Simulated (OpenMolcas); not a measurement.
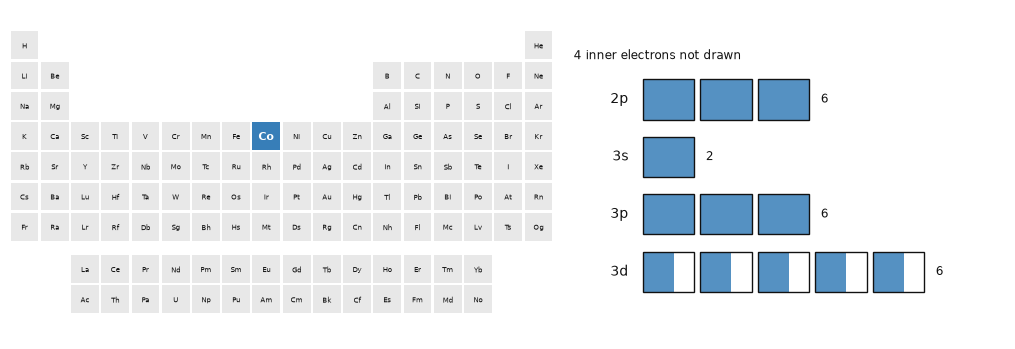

Left, the place of cobalt in the periodic table; right, the outer shells of the leading configuration of the lowest level: a box for each of the 2l + 1 orbitals, shaded by the share of the shell that is filled, with the electron count at the right.

**Multiconfigurational calculation: Co³⁺ (part 1 of 2)**

Co³⁺, among 6 point charges of −2 e at 1.78 Å, tetragonal octahedron (D4h), axial distortion 0.96, whose field is part of the energies. Computed at this level: state-averaged CASSCF, active space 6 electrons in the shell 3d, basis ANO-RCC-VDZP, DKH2 scalar Hamiltonian, spin-orbit coupling by RASSI with atomic mean-field integrals (OpenMolcas).

### Input
```
&GATEWAY
Coord
1

Co 0.0 0.0 0.0
Basis=ANO-RCC-VDZP
Group=XYZ
NoMove
AngMom=0.0 0.0 0.0
AMFI
XField
3 Angstrom 0
1.780000 0.000000 0.000000 -2.000000
0.000000 1.780000 0.000000 -2.000000
0.000000 0.000000 1.708800 -2.000000
&SEWARD
&RASSCF
FileOrb=start.orb
Symmetry=1
Spin=5
nActEl=6 0 0
Inactive=3 6
Ras2=5 0
CIRoot=5 5 1
SDav=5
CIMx=300
Iter=120 100
PrWF=0.3
OrbListing=Nothing
MaxOrb=0
SupSym
1
10 4 5 6 7 8 11 12 13 14 15
0
>>> COPY $Project.JobIph JOB001
&RASSCF
FileOrb=start.orb
Symmetry=1
Spin=3
nActEl=6 0 0
Inactive=3 6
Ras2=5 0
CIRoot=45 45 1
SDav=45
CIMx=300
Iter=120 100
PrWF=0.3
OrbListing=Nothing
MaxOrb=0
SupSym
1
10 4 5 6 7 8 11 12 13 14 15
0
>>> COPY $Project.JobIph JOB002
&RASSCF
FileOrb=start.orb
Symmetry=1
Spin=1
nActEl=6 0 0
Inactive=3 6
Ras2=5 0
CIRoot=50 50 1
SDav=50
CIMx=300
Iter=120 100
PrWF=0.3
OrbListing=Nothing
MaxOrb=0
SupSym
1
10 4 5 6 7 8 11 12 13 14 15
0
>>> COPY $Project.JobIph JOB003
&RASSI
NrOfJobIphs=3 5 45 50
1 2 3 4 5
1 2 3 4 5 6 7 8 9 10 11 12 13 14 15 16 17 18 19 20 21 22 23 24 25 26 27
28 29 30 31 32 33 34 35 36 37 38 39 40 41 42 43 44 45
1 2 3 4 5 6 7 8 9 10 11 12 13 14 15 16 17 18 19 20 21 22 23 24 25 26 27
28 29 30 31 32 33 34 35 36 37 38 39 40 41 42 43 44 45 46 47 48 49 50
IphNames
JOB001
JOB002
JOB003
EJob
SpinOrbit
DIPRint=1.0
SOCoupling=1000.0
Subsets=2
Property=9
'ANGMOM' 1 'ANGMOM' 2 'ANGMOM' 3 'MLTPL  1' 1 'MLTPL  1' 2 'MLTPL  1' 3
'AMFI' 1 'AMFI' 2 'AMFI' 3
SOProperty=3
'ANGMOM' 1 'ANGMOM' 2 'ANGMOM' 3
```

The file start.orb holds starting orbitals from an earlier step. A driver script formed the levels outside the program, from RASSI's spin-orbit matrix and the active-space energies, averaged over the components of each term or state.

Command:
```bash
OMP_NUM_THREADS=1 MOLCAS_MEM=1689 MOLCAS_PROJECT=a pymolcas a.inp > a.log  # once for each step of the input, in one work folder
```

### Log (extracts)
```
--- SEWARD ---
Basis set label: CO.ANO-RCC...5S4P2D1F.

      Electronic valence basis set:
      ------------------
      Associated Effective Charge  27.000000 au
      Associated Actual Charge     27.000000 au
      Nuclear Model: Point charge

      Shell  nPrim  nBasis  Cartesian Spherical Contaminant
         s      21       5        X
         p      15       4        X
         d      10       2                 X
         f       6       1                 X
                  Relativistic Douglas-Kroll-Hess integrals:
                    - DKH order of Hamiltonian: 2
                    - DKH order of Properties : 0
                  Atomic mean-field integrals
--- RASSCF ---
Wave function specifications:
      -----------------------------

      Number of closed shell electrons          18
      Number of electrons in active shells       6
      Max number of holes in RAS1 space          0
      Max nr of electrons in RAS3 space          0
      Number of inactive orbitals                9
      Number of active orbitals                  5
      Number of secondary orbitals              20
      Spin quantum number                      2.0
      State symmetry                             1
Orbital specifications:
      -----------------------

      Symmetry species                           1   2
                                                ag  au
      Frozen orbitals                            0   0
      Inactive orbitals                          3   6
      Active orbitals                            5   0
      RAS1 orbitals                              0   0
      RAS2 orbitals                              5   0
      RAS3 orbitals                              0   0
      Secondary orbitals                         7  13
      Deleted orbitals                           0   0
      Number of basis functions                 15  19
      Number of CSFs                             5
      Number of root(s) required                 5
      Iter CI   SX   CI       RASSCF       Energy    max ROT     max BLB   max BLB  Level Ln srch  Step   QN
          iter iter root      energy       change     param      element    value   shift minimum  type update
 Nr of preliminary CI iterations:   1
      Total energies have been shifted. Add                -1000.00 au
        1   1    6    0  -400.38600596    0.00E+00  -1.85E-01*   6  13 1  5.18E-01*  0.00   0.00    SX    NO
        2   1    6    0  -400.64531542   -2.59E-01*  8.74E-02    4  10 2  3.54E-01*  0.00   0.00    SX    NO
        3   1    6    0  -400.67490768   -2.96E-02* -6.54E-02    6  12 2 -1.80E-01*  0.00   0.00    SX    NO
        4   1    6    0  -400.69072039   -1.58E-02*  4.70E-02    5  11 2  1.40E-01*  0.00   0.00    SX    NO
        5   1    6    0  -400.69659716   -5.88E-03* -1.87E-02    6  12 2 -1.01E-01*  0.00   0.57    LS   YES
        6   1    5    0  -400.70509545   -8.50E-03* -2.19E-03    5  12 1  6.28E-03*  0.00   1.09    QN   YES
        7   1    4    0  -400.70516059   -6.51E-05* -5.48E-05    5  11 2  7.46E-04*  0.00   0.99    QN   YES
        8   1    4    0  -400.70516078   -1.93E-07*  8.11E-06    4  10 2  8.96E-05   0.00   1.15    QN   YES
        9   1    2    0  -400.70516079   -3.55E-09   2.83E-07    6  12 2 -5.95E-07   0.00   1.00    QN   YES
      Convergence after  9 iterations
       10   1    2    0  -400.70516079    9.09E-13   2.83E-07    6  12 2 -1.18E-07   0.00   1.00    QN   YES
      Natural orbitals and occupation numbers for root  1
      sym 1:   2.000000   1.000000   1.000000   1.000000   1.000000
      Natural orbitals and occupation numbers for root  2
      sym 1:   1.000000   2.000000   1.000000   1.000000   1.000000
      Natural orbitals and occupation numbers for root  3
      sym 1:   1.000000   1.000000   1.000000   2.000000   1.000000
::    RASSCF root number  1 Total energy:  -1400.72137029
::    RASSCF root number  2 Total energy:  -1400.71594062
::    RASSCF root number  3 Total energy:  -1400.71594062
::    RASSCF root number  4 Total energy:  -1400.69139739
::    RASSCF root number  5 Total energy:  -1400.68115500
--- RASSCF ---
Wave function specifications:
      -----------------------------

      Number of closed shell electrons          18
      Number of electrons in active shells       6
      Max number of holes in RAS1 space          0
      Max nr of electrons in RAS3 space          0
      Number of inactive orbitals                9
      Number of active orbitals                  5
      Number of secondary orbitals              20
      Spin quantum number                      1.0
      State symmetry                             1
Orbital specifications:
      -----------------------

      Symmetry species                           1   2
                                                ag  au
      Frozen orbitals                            0   0
      Inactive orbitals                          3   6
      Active orbitals                            5   0
      RAS1 orbitals                              0   0
      RAS2 orbitals                              5   0
      RAS3 orbitals                              0   0
      Secondary orbitals                         7  13
      Deleted orbitals                           0   0
      Number of basis functions                 15  19
      Number of CSFs                            45
      Number of root(s) required                45
      Iter CI   SX   CI       RASSCF       Energy    max ROT     max BLB   max BLB  Level Ln srch  Step   QN
          iter iter root      energy       change     param      element    value   shift minimum  type update
 Nr of preliminary CI iterations:   1
      Total energies have been shifted. Add                -1000.00 au
        1   1    4    0  -400.52655738    0.00E+00  -1.13E-02    6  13 1 -2.20E-02*  0.00   0.00    SX    NO
        2   1    5    0  -400.52708169   -5.24E-04* -6.47E-03    5  10 2 -2.26E-02*  0.00   0.00    SX    NO
        3   1    5    0  -400.52721348   -1.32E-04*  5.30E-03    6  12 2  1.43E-02*  0.00   0.00    SX    NO
        4   1    5    0  -400.52728523   -7.17E-05* -4.03E-03    4  11 2 -1.14E-02*  0.00   0.00    SX    NO
        5   1    5    0  -400.52732860   -4.34E-05* -1.73E-03    4  11 2  8.70E-03*  0.00   0.57    LS   YES
        6   1    4    0  -400.52739042   -6.18E-05*  1.56E-05    6  12 2  4.79E-05   0.00   1.01    QN   YES
        7   1    3    0  -400.52739043   -3.87E-09   4.62E-07    4  11 2 -2.85E-06   0.00   1.01    QN   YES
      Convergence after  7 iterations
        8   1    3    0  -400.52739043   -7.28E-12   4.62E-07    5  10 2 -5.04E-07   0.00   1.01    QN   YES
      Natural orbitals and occupation numbers for root  1
      sym 1:   1.081999   1.870272   0.123237   1.054220   1.870272
      Natural orbitals and occupation numbers for root  2
      sym 1:   1.881775   1.237392   0.323824   0.860332   1.696677
      Natural orbitals and occupation numbers for root  3
      sym 1:   1.881775   1.696677   0.860332   0.323824   1.237392
::    RASSCF root number  1 Total energy:  -1400.61707745
::    RASSCF root number  2 Total energy:  -1400.61564247
::    RASSCF root number  3 Total energy:  -1400.61564247
::    RASSCF root number  4 Total energy:  -1400.60431080
::    RASSCF root number  5 Total energy:  -1400.60431080
::    RASSCF root number  6 Total energy:  -1400.60376701
::    RASSCF root number  7 Total energy:  -1400.59558059
::    RASSCF root number  8 Total energy:  -1400.59538757
::    RASSCF root number  9 Total energy:  -1400.59538757
::    RASSCF root number 10 Total energy:  -1400.58597150
::    RASSCF root number 11 Total energy:  -1400.58289946
::    RASSCF root number 12 Total energy:  -1400.58014302
::    RASSCF root number 13 Total energy:  -1400.58014302
::    RASSCF root number 14 Total energy:  -1400.57792871
::    RASSCF root number 15 Total energy:  -1400.57725221
::    RASSCF root number 16 Total energy:  -1400.57725221
::    RASSCF root number 17 Total energy:  -1400.57619360
::    RASSCF root number 18 Total energy:  -1400.56480747
::    RASSCF root number 19 Total energy:  -1400.56432181
::    RASSCF root number 20 Total energy:  -1400.56251822
::    RASSCF root number 21 Total energy:  -1400.56221490
::    RASSCF root number 22 Total energy:  -1400.56221490
::    RASSCF root number 23 Total energy:  -1400.55937581
::    RASSCF root number 24 Total energy:  -1400.55937581
::    RASSCF root number 25 Total energy:  -1400.55529866
::    RASSCF root number 26 Total energy:  -1400.55193011
::    RASSCF root number 27 Total energy:  -1400.54277802
::    RASSCF root number 28 Total energy:  -1400.53515736
::    RASSCF root number 29 Total energy:  -1400.53515736
::    RASSCF root number 30 Total energy:  -1400.53304717
--- RASSCF ---
Wave function specifications:
      -----------------------------

      Number of closed shell electrons          18
      Number of electrons in active shells       6
      Max number of holes in RAS1 space          0
      Max nr of electrons in RAS3 space          0
      Number of inactive orbitals                9
      Number of active orbitals                  5
      Number of secondary orbitals              20
      Spin quantum number                      0.0
      State symmetry                             1
Orbital specifications:
      -----------------------

      Symmetry species                           1   2
                                                ag  au
      Frozen orbitals                            0   0
      Inactive orbitals                          3   6
      Active orbitals                            5   0
      RAS1 orbitals                              0   0
      RAS2 orbitals                              5   0
      RAS3 orbitals                              0   0
      Secondary orbitals                         7  13
      Deleted orbitals                           0   0
      Number of basis functions                 15  19
      Number of CSFs                            50
      Number of root(s) required                50
      Iter CI   SX   CI       RASSCF       Energy    max ROT     max BLB   max BLB  Level Ln srch  Step   QN
          iter iter root      energy       change     param      element    value   shift minimum  type update
 Nr of preliminary CI iterations:   1
      Total energies have been shifted. Add                -1000.00 au
        1   1    3    0  -400.43892095    0.00E+00   4.89E-03    6  13 1 -1.03E-02*  0.00   0.00    SX    NO
        2   1    5    0  -400.43905107   -1.30E-04*  2.59E-03    6  12 2 -1.13E-02*  0.00   0.00    SX    NO
        3   1    5    0  -400.43908343   -3.24E-05*  2.13E-03    6  12 2  7.16E-03*  0.00   0.00    SX    NO
        4   1    5    0  -400.43910146   -1.80E-05*  1.62E-03    6  12 2 -5.74E-03*  0.00   0.00    SX    NO
        5   1    5    0  -400.43911230   -1.08E-05* -7.03E-04    6  12 2  4.40E-03*  0.00   0.56    LS   YES
        6   1    3    0  -400.43912814   -1.58E-05*  4.13E-06    6  13 1 -1.32E-05   0.00   1.00    QN   YES
        7   1    3    0  -400.43912814   -3.77E-10  -2.65E-07    5  10 2 -2.11E-06   0.00   1.06    QN   YES
      Convergence after  7 iterations
        8   1    3    0  -400.43912814   -3.18E-12  -2.65E-07    4  11 2 -2.50E-07   0.00   1.06    QN   YES
      Natural orbitals and occupation numbers for root  1
      sym 1:   1.920521   1.920521   0.107055   0.125487   1.926416
      Natural orbitals and occupation numbers for root  2
      sym 1:   1.952471   1.952471   0.091542   1.001404   1.002112
      Natural orbitals and occupation numbers for root  3
      sym 1:   1.926023   1.007345   0.998518   0.113614   1.954500
::    RASSCF root number  1 Total energy:  -1400.58000830
::    RASSCF root number  2 Total energy:  -1400.56292303
::    RASSCF root number  3 Total energy:  -1400.56182068
::    RASSCF root number  4 Total energy:  -1400.56182068
::    RASSCF root number  5 Total energy:  -1400.54584347
::    RASSCF root number  6 Total energy:  -1400.54389811
::    RASSCF root number  7 Total energy:  -1400.54389811
::    RASSCF root number  8 Total energy:  -1400.53732610
::    RASSCF root number  9 Total energy:  -1400.53106451
::    RASSCF root number 10 Total energy:  -1400.52985302
::    RASSCF root number 11 Total energy:  -1400.52596219
::    RASSCF root number 12 Total energy:  -1400.52596219
::    RASSCF root number 13 Total energy:  -1400.52295859
::    RASSCF root number 14 Total energy:  -1400.52295531
::    RASSCF root number 15 Total energy:  -1400.51971909
::    RASSCF root number 16 Total energy:  -1400.51971909
::    RASSCF root number 17 Total energy:  -1400.51777524
::    RASSCF root number 18 Total energy:  -1400.50838404
::    RASSCF root number 19 Total energy:  -1400.50632640
::    RASSCF root number 20 Total energy:  -1400.50075513
::    RASSCF root number 21 Total energy:  -1400.50075513
::    RASSCF root number 22 Total energy:  -1400.50064836
::    RASSCF root number 23 Total energy:  -1400.48846564
::    RASSCF root number 24 Total energy:  -1400.48846564
::    RASSCF root number 25 Total energy:  -1400.48245229
::    RASSCF root number 26 Total energy:  -1400.48082567
::    RASSCF root number 27 Total energy:  -1400.46083406
::    RASSCF root number 28 Total energy:  -1400.46040589
::    RASSCF root number 29 Total energy:  -1400.44327155
::    RASSCF root number 30 Total energy:  -1400.44107445
```

(Continued in part 2.) Outcome of the run: converged.

Run time: the OpenMolcas run behind this took 24 s on one thread of Arm Neoverse V1. The host was shared with other jobs.
